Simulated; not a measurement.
**FeI2: parallel and opposed starts**

A self-consistent run ends on one state, which hangs on the start. Several orders of FeI2 are therefore started and their energies compared.

Method: PBEsol; plane-wave spin-polarised DFT, collinear, default PAW files, self-consistent single point.

The database entry behind the starting cell has ideal inner coordinates that were not refined, so it need not match the best structure at ambient conditions.

## (1) The structure

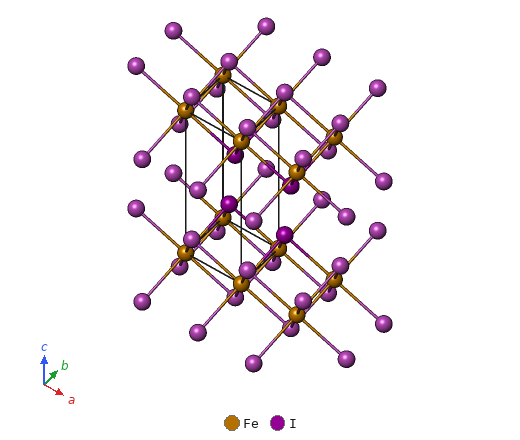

Start, viewed from a free direction; iron orange, iodine purple. 2×1×1 cells are drawn. Some periodic images of atoms are drawn too.

As a file:

```cif
data_structure
_symmetry_space_group_name_H-M 'P 1'
_symmetry_Int_Tables_number 1
_cell_length_a 4.0400
_cell_length_b 4.0400
_cell_length_c 6.7500
_cell_angle_alpha 90.000
_cell_angle_beta 90.000
_cell_angle_gamma 120.000
_cell_volume 95.41
loop_
_atom_site_label
_atom_site_type_symbol
_atom_site_fract_x
_atom_site_fract_y
_atom_site_fract_z
_atom_site_occupancy
Fe1 Fe 0.00000 0.00000 0.00000 1
I2 I 0.33333 0.66667 0.25000 1
I3 I 0.66667 0.33333 0.75000 1
```

## (2) Run 1 (ferro +)

The first start has every moment pointing the same way.

The input, input.yaml:

```yaml
crystal:
  lattice:
    - [4.04, 0.0, 0.0]
    - [-2.02, 3.4987426313, 0.0]
    - [0.0, 0.0, 6.75]
  atoms:
    - { symbol: Fe, position: [0.0, 0.0, 0.0], spin: 4.0 }
    - { symbol: I, position: [0.3333333333, 0.6666666667, 0.25] }
    - { symbol: I, position: [0.6666666667, 0.3333333333, 0.75] }
magnetization:
  spin_polarized: true
kpoints:
  mp_grid: { grid: [6, 6, 4] }
hamiltonian:
  xc: pbesol
scf:
  occupations: { method: fermi_dirac, width: 0.1 }
  lower_state_search: "off"
checkpoint:
  write: ground.run
  compress: false
  write_wavefunctions: false
  write_every: 100000
```

Launch:

```bash
> dft run input.yaml --threads 4 --pin off --max-ram 8192MiB --backend cpu --events-out ev --progress --plain --runs-dir out
```

Numbers of over 12 decimals in the logs are rounded to 6 here.

The log of the run:

```text
Engine: dft, aarch64-unknown-linux-gnu
Pseudopotentials: kind: paw
Pseudopotential: Fe, paw, valence charge 16, recommended cutoff 420 eV (normal), Fe.paw
Pseudopotential: I, paw, valence charge 17, recommended cutoff 420 eV (normal), I.paw
Functional definition: PBEsol
  exchange = pbesol_x
  correlation = pbesol_c
Crystal: 3 atoms, lattice volume = 95.411 Å³
Basis set: ecut = 420 eV, 1883 PW (Γ)
Bands: 33, of which v1, the nominal top of the filled ones, is band 25 counted from 1 (24 counted from 0)
Symmetry: 12 space group operations
Space group: P-3m1 (ITA 164), of the structure as read, at distance tolerance 4.6e-5 Å
Magnetic group: BNS 164.85 (UNI 1315), of the structure as read, at distance tolerance 4.6e-5 Å
k-points: 24 of 144
Non-local potential: Fe, projectors of the file, l = 0: 3, l = 1: 2, l = 2: 3, l = 3: 1
Non-local potential: I, projectors of the file, l = 0: 2, l = 1: 2, l = 2: 2, l = 3: 2
PAW form: soft (Blöchl's): semilocal exchange-correlation on the pseudo side does not see the compensation charge
PAW frozen core: Fe, regenerated for the run's functional, and the local potential with it (the file was generated under x = pbe(κ = 0.804, μ = 0.219515), c = pbe(β = 0.066725))
PAW frozen core: I, regenerated for the run's functional, and the local potential with it (the file was generated under x = pbe(κ = 0.804, μ = 0.219515), c = pbe(β = 0.066725))
PAW one-centre angular grid: Fe, 590 points (default); XC on 64 Gauss nodes
PAW one-centre angular grid: I, 590 points (default); XC on 64 Gauss nodes
Initial density: superposition of atomic densities (chi_scale 0.1, normalization cell, long waves kept (reshape's long-wave potential 0.11 eV rms))
Starting moments: Σ|m| = 4 μB on 1 of 3 sites
Initial wavefunctions: pseudopotential atomic-orbital guess
Functional: x = pbesol(κ = 0.804, μ = 0.123457), c = pbesol(β = 0.046)
SCF iter   1: F=—  HF=-19320.615611 eV  |F-HF|=—  |Δ(HF+E_count)|=         —  Δρ=2.64e-1 (↑3.40e-2 ↓2.64e-1)  dr2=1.14e2  dr2_m=1.35e1  M=0.686 μB ∫|m|=0.771 μB  β_m=0.30  ethr=3.10e-3  ⟨swp⟩=7.4  Hψ=7129  notcnv=0
preconditioner: auto → Kerker (q_TF=auto, 2.450 Å⁻¹)  [metal: Δε(μ)=0.023 eV  Ē_g=9.749 eV  σ=0.100 eV  W_gap=0.06  n_scr=22 (ndim 8)  ℏωp=17.8 eV  f_vac=0.065  D(μ)=2.91/eV (n_scr^D=22)]
spin=Collinear: Kerker preconditioning applied to the charge; magnetization (m = ρ↑ − ρ↓) channel mixes plain (no charge-response kernel on spin).
SCF iter   2: F=—  HF=-19317.016863 eV  |F-HF|=—  |Δ(HF+E_count)|=    3.60e0  Δρ=9.08e-2 (↑9.08e-2 ↓7.22e-2)  dr2=1.69e1  dr2_m=1.12e-1  M=4.088 μB ∫|m|=4.128 μB  β_m=0.30  ethr=3.10e-3  ⟨swp⟩=4.2  Hψ=4158  notcnv=0  defer=66
SCF iter   3: F=—  HF=-19313.917629 eV  |F-HF|=—  |Δ(HF+E_count)|=    3.10e0  Δρ=3.44e-2 (↑3.44e-2 ↓2.81e-2)  dr2=2.39e0  dr2_m=2.02e-2  M=4.000 μB ∫|m|=4.015 μB  β_m=0.30  ethr=3.10e-3  ⟨swp⟩=3.9  Hψ=3910  notcnv=0  defer=12
SCF iter   4: F=—  HF=-19313.650213 eV  |F-HF|=—  |Δ(HF+E_count)|=   2.67e-1  Δρ=3.07e-2 (↑6.32e-3 ↓3.07e-2)  dr2=1.92e0  dr2_m=1.69e-1  M=3.774 μB ∫|m|=3.780 μB  β_m=0.30  ethr=3.10e-3  ⟨swp⟩=3.1  Hψ=3601  notcnv=0  defer=52
SCF iter   5: F=—  HF=-19313.475148 eV  |F-HF|=—  |Δ(HF+E_count)|=   1.75e-1  Δρ=5.14e-3 (↑5.14e-3 ↓4.32e-3)  dr2=6.52e-2  dr2_m=1.06e-2  M=3.999 μB ∫|m|=4.008 μB  β_m=0.30  ethr=3.10e-3  ⟨swp⟩=2.7  Hψ=2260  notcnv=0  defer=62
Mixer restart at iter 5: flushing history
spin-set hold released at iteration 5 (the charge has settled, or the pull on large starting moments outlasts its swing): the magnetisation degrees of freedom join the quasi-Newton model from the next iteration; the mixer history was flushed
SCF iter   6: F=—  HF=-19313.469646 eV  |F-HF|=—  |Δ(HF+E_count)|=   5.50e-3  Δρ=4.09e-3 (↑4.09e-3 ↓3.01e-3)  dr2=4.88e-2  dr2_m=6.73e-3  M=3.999 μB ∫|m|=4.009 μB  β_m=0.61  ethr=1.30e-4  ⟨swp⟩=2.0  Hψ=2012  notcnv=0  defer=62
SCF iter   7: F=—  HF=-19313.473759 eV  |F-HF|=—  |Δ(HF+E_count)|=   4.11e-3  Δρ=5.27e-3 (↑1.77e-3 ↓5.27e-3)  dr2=6.67e-2  dr2_m=3.94e-3  M=3.994 μB ∫|m|=4.005 μB  β_m=0.54  ethr=9.76e-5  ⟨swp⟩=2.1  Hψ=2092  notcnv=0  defer=62
SCF iter   8: F=—  HF=-19313.469352 eV  |F-HF|=—  |Δ(HF+E_count)|=   4.41e-3  Δρ=1.79e-3 (↑6.70e-4 ↓1.79e-3)  dr2=2.00e-2  dr2_m=5.92e-4  M=3.996 μB ∫|m|=4.010 μB  β_m=0.77  ethr=9.76e-5  ⟨swp⟩=2.0  Hψ=2161  notcnv=0  defer=62
SCF iter   9: F=—  HF=-19313.468125 eV  |F-HF|=—  |Δ(HF+E_count)|=   1.23e-3  Δρ=8.23e-4 (↑4.21e-4 ↓8.23e-4)  dr2=3.34e-3  dr2_m=1.66e-4  M=3.997 μB ∫|m|=4.012 μB  β_m=0.89  ethr=4.00e-5  ⟨swp⟩=1.1  Hψ=1753  notcnv=0  defer=60
SCF iter  10: F=—  HF=-19313.468483 eV  |F-HF|=—  |Δ(HF+E_count)|=   3.58e-4  Δρ=5.61e-4 (↑1.80e-4 ↓5.61e-4)  dr2=4.29e-4  dr2_m=5.52e-5  M=3.998 μB ∫|m|=4.012 μB  β_m=0.89  ethr=6.67e-6  ⟨swp⟩=2.0  Hψ=1943  notcnv=0  defer=60
SCF iter  11: F=—  HF=-19313.468518 eV  |F-HF|=—  |Δ(HF+E_count)|=   3.46e-5  Δρ=7.23e-5 (↑7.17e-5 ↓7.23e-5)  dr2=1.89e-5  dr2_m=1.05e-6  M=3.998 μB ∫|m|=4.012 μB  β_m=0.94  ethr=8.58e-7  ⟨swp⟩=2.5  Hψ=2891  notcnv=0  defer=60
SCF iter  12: F=—  HF=-19313.468529 eV  |F-HF|=—  |Δ(HF+E_count)|=   1.13e-5  Δρ=3.83e-5 (↑2.38e-5 ↓3.83e-5)  dr2=4.78e-6  dr2_m=2.45e-7  M=3.998 μB ∫|m|=4.012 μB  β_m=0.97  ethr=3.78e-8  ⟨swp⟩=2.0  Hψ=1969  notcnv=0  defer=60
SCF iter  13: F=—  HF=-19313.468534 eV  |F-HF|=—  |Δ(HF+E_count)|=   4.91e-6  Δρ=2.07e-5 (↑1.63e-5 ↓2.07e-5)  dr2=1.63e-6  dr2_m=1.20e-8  M=3.998 μB ∫|m|=4.012 μB  β_m=0.99  ethr=9.55e-9  ⟨swp⟩=2.3  Hψ=2325  notcnv=0  defer=60
SCF iter  14: F=-19313.468535 eV  HF=-19313.468535 eV  |F-HF|=1.47e-8  |Δ(HF+E_count)|=   6.31e-7  Δρ=3.75e-6 (↑3.64e-6 ↓3.75e-6)  dr2=5.89e-8  dr2_m=1.69e-9  M=3.998 μB ∫|m|=4.012 μB  ethr=2.00e-10  ⟨swp⟩=1.9  Hψ=4143  notcnv=0
SCF 1 converged in 14 iterations: F = -19313.468535 eV  dr2 = 5.89e-8
  greatest PAW one-centre occupation: 1.004 electrons in one spin orbital (limit 2), on the Fe atom at site 0 (counted from 0), in its partial waves of l = 1
SCF converged after 14 iterations
Magnetization: 3.9976 μB (26.9988 up, 23.0012 down)
Absolute magnetization: 4.0126 μB (∫|ρ↑−ρ↓|, with the PAW one-centre terms)
Spin contamination: 0.0198 ħ² per cell (⟨S²⟩ above its minimum at these occupations)
Per-site moments (μB) at R_I (Å): [(3.465420, 1.187555), (0.159156, 1.187555), (0.159156, 1.187555)]
Free energy (F): -19313.468535 eV
Harris-Foulkes:  -19313.468535 eV  (|F-HF|=1.47e-8)
Internal energy: -19313.352086 eV  (E = F + TS)
E sigma→0 (E₀):  -19313.410310 eV
Entropy (-TS):   -0.116449 eV (-38.816 meV/atom)
Fermi energy:    7.545511 eV
--- Per-component energies (eV) ---
  E_band       = -1120.982883
  E_kinetic    = 717.339747
  E_local      = -7345.110587  (includes V_loc(G=0)·N_el)
  E_nonlocal   = 54.286158
  E_hartree    = 3496.382876
  E_xc         = -365.727560
  E_vxc        = -400.690609  (∫ρ·V_xc dr)
  E_paw        = -10813.525154  (= ΣΔE_a)
  E_vpaw       = -1139.572997  (= ΣTr[D̂ρ^β])
  E_aug_tail   = 0.000885  (compensation charges beyond the density's cutoff)
  E_ewald      = -5058.001936
  E_core_change = 1.003486  (= ΣΔE_core)
  E_smearing   = -0.116449  (= −TS)
  E_closure    = -0.000000  (closes the sum)
  Σ components = -19313.468535   (vs F -19313.468535, Δ=0.00e0)
```

Run time: 3.2 s. Hardware: 4 threads of Arm Neoverse V2, shared host; peak memory 0.44 GiB; 10 s of CPU time.

Site moment by atom:

```csv
atom,site moment (μB)
Fe1,3.47
I2,0.16
I3,0.16
```

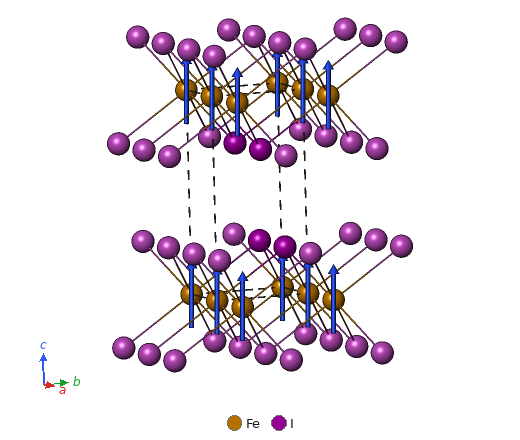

Site moment as arrows, the longest 3.47 μB. Up and down stand for the sign. Arrows give size and sign along the axis of quantisation, drawn up and down the page. 2×1×1 cells are drawn. Some periodic images of atoms are drawn too.

The run ends ferromagnetic, with moments up to 3.47 μB.

## (3) Run 2 (antiferro q=(0,1/2,0) +−)

Wavevectors q are in fractions of the reciprocal vectors of the first cell as typed.

Opposed moments come next; the k mesh has the same density, so that energies compare.

The cell is doubled to 6 atoms to hold this order.

input.yaml, the sections that differ from step 2:

```yaml
crystal:
  lattice:
    - [4.04, 0.0, 0.0]
    - [-4.04, 6.9974852626, 0.0]
    - [0.0, 0.0, 6.75]
  atoms:
    - { symbol: Fe, position: [0.0, 0.0, 0.0], spin: 4.0 }
    - { symbol: Fe, position: [0.0, 0.5, 0.0], spin: -4.0 }
    - { symbol: I, position: [0.3333333333, 0.3333333334, 0.25] }
    - { symbol: I, position: [0.3333333333, 0.8333333333, 0.25] }
    - { symbol: I, position: [0.6666666667, 0.1666666666, 0.75] }
    - { symbol: I, position: [0.6666666667, 0.6666666666, 0.75] }
kpoints:
  mp_grid: { grid: [6, 3, 4] }
# magnetization, hamiltonian, scf, checkpoint: as in step 2
```

The log of the run:

```text
[...]
Crystal: 6 atoms, lattice volume = 190.821 Å³
Basis set: ecut = 420 eV, 3761 PW (Γ)
Bands: 65, of which v1, the nominal top of the filled ones, is band 50 counted from 1 (49 counted from 0)
Symmetry: 4 space group operations
[...]
k-points: 28 of 72
[...]
Starting moments: Σ|m| = 8 μB on 2 of 6 sites
Starting magnetic order: antiferromagnet; a translation exchanges its spin sublattices: spin-degenerate at every k-point
[...]
WARN: the translation (0, 0.5, 0) carries every atom to within crystal.symmetry.tolerance of an atom of its element with the starting moment reversed, but both spin channels are solved: site 2 translated lies 7.07e-11 (fractional; 3.50e-10 Å) from site 3 (counted from 0 in this solve's list of atoms, which can differ from the deck's where the deck declares a space group, asks for a supercell or sets defects), and one [...]
SCF iter   1: F=—  HF=-38641.213950 eV  |F-HF|=—  |Δ(HF+E_count)|=         —  Δρ=1.88e-1 (↑1.88e-1 ↓1.88e-1)  dr2=2.27e2  dr2_m=2.70e1  M=0.000 μB ∫|m|=1.473 μB  β_m=0.30  ethr=3.10e-3  ⟨swp⟩=6.8  Hψ=14473  notcnv=0  defer=143
[...]
SCF iter  26: F=-38626.890085 eV  HF=-38626.890085 eV  |F-HF|=3.42e-9  |Δ(HF+E_count)|=   2.39e-9  Δρ=1.01e-6 (↑5.16e-7 ↓1.01e-6)  dr2=3.97e-9  dr2_m=4.83e-10  M=0.000 μB ∫|m|=7.353 μB  ethr=1.00e-10  ⟨swp⟩=1.0  Hψ=7262  notcnv=0
SCF 1 converged in 26 iterations: F = -38626.890085 eV  dr2 = 3.97e-9
[...]
SCF converged after 26 iterations
Magnetization: 0.0000 μB (50.0000 up, 50.0000 down)
Absolute magnetization: 7.3520 μB (∫|ρ↑−ρ↓|, with the PAW one-centre terms)
[...]
Per-site moments (μB) at R_I (Å): [(3.415077, 1.187555), (-3.415054, 1.187555), (-0.037595, 1.187555), (0.037595, 1.187555), (0.037595, 1.187555), (-0.037595, 1.187555)]
Free energy (F): -38626.890085 eV
[...]
Internal energy: -38626.610882 eV  (E = F + TS)
E sigma→0 (E₀):  -38626.750483 eV
Entropy (-TS):   -0.279203 eV (-46.534 meV/atom)
Fermi energy:    7.624562 eV
[...]
```

Run time: 19 s. Hardware: 4 threads; peak memory 0.89 GiB.

Site moment by atom:

```csv
atom,site moment (μB)
Fe1,3.42
Fe2,-3.42
I3,-0.04
I4,0.04
I5,0.04
I6,-0.04
```

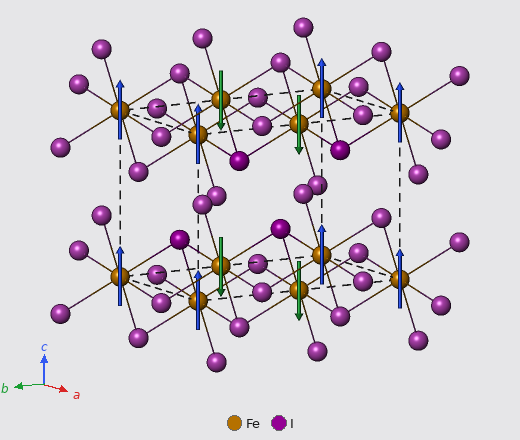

Site moment as arrows, the longest 3.42 μB. Up and down stand for the sign. Arrows give size and sign along the axis of quantisation, drawn up and down the page. The two directions have two colours. Some periodic images of atoms are drawn too.

The run ends antiferromagnetic, with moments up to 3.42 μB, 7.83 meV an atom above the first run in free energy.

## (4) Energies of the orders

Lowest of the starts tried; no proof of the ground state. Ranking, by row:

```csv
typed order,final state,order kept,energy over the lowest (meV an atom),energy (meV a magnetic atom),largest moment (μB),net moment (μB a cell),atoms
ferro +,ferromagnetic,yes,0,0,3.465,3.998,3
"antiferro q=(0,1/2,0) +-",antiferromagnetic,yes,7.831,23.49,3.415,0,6
```

## (5) What came out

```yaml
lowest_state_found: ferromagnetic (typed ferro +)
largest_site_moment_in_that_state: 3.47 μB
net_moment_a_cell_in_that_state: 4 μB
next_state: antiferromagnetic, 23.5 meV a magnetic atom higher
```

**Reading.** Of the runs that finished, the ferromagnetic state from the start «ferro +» lies lowest, with moments up to 3.47 μB, 23 meV a magnetic atom below the next, an antiferromagnetic state. The moments on Fe change by no more than 2 % between the orders, so they keep their size. These are free energies at a smearing of 0.1 eV; extrapolated to zero width the step to the next state is 35.1 meV a magnetic atom.

What this leaves open: Only free energies at a smearing of 0.1 eV are compared; with states at the Fermi level the differences shift at zero width. Only 2 distinct collinear end states were compared; further patterns, canted and longer-period orders are not in the ranking. The cell is a database entry; whether it is the phase that this substance takes at low temperature was not checked, so the results belong to this structure alone. The program's own search for lower states was off in the run that this rests on. This state has no gap, for one spin at least. Whether the real crystal is a metal was not checked: correlation or a distortion that this level or cell lacks can open a gap in such compounds.

[Logs and program files are shortened in this print: banners, set-up blocks, solver, clock and traceback lines can be left out without a mark of their own.]

[Logs are printed without paths, hosts, clocks, repeated set-up lines and the standing remarks that a program may print on its own settings, such as how far it seeks lower states.]

[Hosts, paths, dates, database ids (printed as entryN), source tags and the programs' standing remarks are cut or masked in the printed files.]

[Where a cell is said to come from a database of computed structures, the database is the Materials Project.]
